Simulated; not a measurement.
## Single-point calculation of MgSiH4O

- system: MgSiH4O
- method: RKS PBE-D4/def2-TZVPP

The geometry comes from this level: PBE0-D4/def2-TZVP.

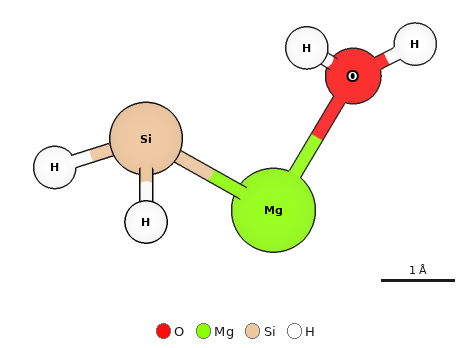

**Figure 1.** The structure (ball-and-stick view, seen at a tilt). Sticks mark near contacts.

The input
```yaml
crystal:
  periodic: [false, false, false]
  atoms:
    - {symbol: O, position_ang: [-1.554840, -2.075435, -0.087906]}
    - {symbol: Mg, position_ang: [-0.600014, -0.820074, -1.543610]}
    - {symbol: Si, position_ang: [0.401420, 0.613676, 0.351935]}
    - {symbol: H, position_ang: [-2.354004, -2.528239, 0.197740]}
    - {symbol: H, position_ang: [1.835472, 0.668554, -0.140480]}
    - {symbol: H, position_ang: [-1.208021, -1.528997, 0.649203]}
    - {symbol: H, position_ang: [-0.042577, 1.965372, -0.179593]}
basis:
  gaussian: {orbitals: def2-TZVPP}
hamiltonian: {xc: pbe, dispersion: d4}
```

Machine: 2 threads of Arm Neoverse V1, 23 GiB of memory available, shared host.

Command:
```bash
dft run in.yaml --threads 2 --pin off --events-out ev --progress --plain --max-ram 4352MiB
```

Output
```
Functional definition: PBE
  name "PBE"
  cite "Perdew, Burke & Ernzerhof, Phys. Rev. Lett. 77, 3865 (1996) doi:10.1103/PhysRevLett.77.3865"
  parent pbe
  parameter kappa = 0.804
  parameter beta = 0.06672455060314922
  exchange = pbe_x(kappa = kappa, mu = beta*pi^2/3)
  correlation = pbe_c(beta = beta)
963 factors; their error is unknown
mean field evaluation 1: about -15414.1782 eV, gradient 6.3e1 eV
mean field evaluation 2: about -15357.3558 eV, gradient 1.4e2 eV
mean field evaluation 4: about -15417.6655 eV, gradient 3.4e1 eV
mean field evaluation 8: about -15424.6743 eV, gradient 3.5e-1 eV
mean field evaluation 16: about -15424.6506 eV, gradient 1.7e-4 eV
mean field -15424.65057266 eV, -566.8454533417 hartree, gradient 7.0e-5 eV, S^2 0.000000; 0 other end points of the search recorded, 0 dependent functions left out
reference -15424.65061767 eV, -566.8454549957 hartree; 19, 19 occupied and 142, 142 virtual orbitals, 963 factors
Total energy: -15424.76488559 eV, -566.8496542642 hartree
```

Summary

| quantity | value |
| --- | --- |
| outcome | converged |
| total energy | −15424.7649 eV |
| mean-field energy | −15424.6506 eV |
| dispersion energy | −0.1143 eV |
| SCF solution under orbital rotations | stable |
| wall time | 1.6 s (CPU time 2.9 s) |
| peak memory | 0.17 GiB |
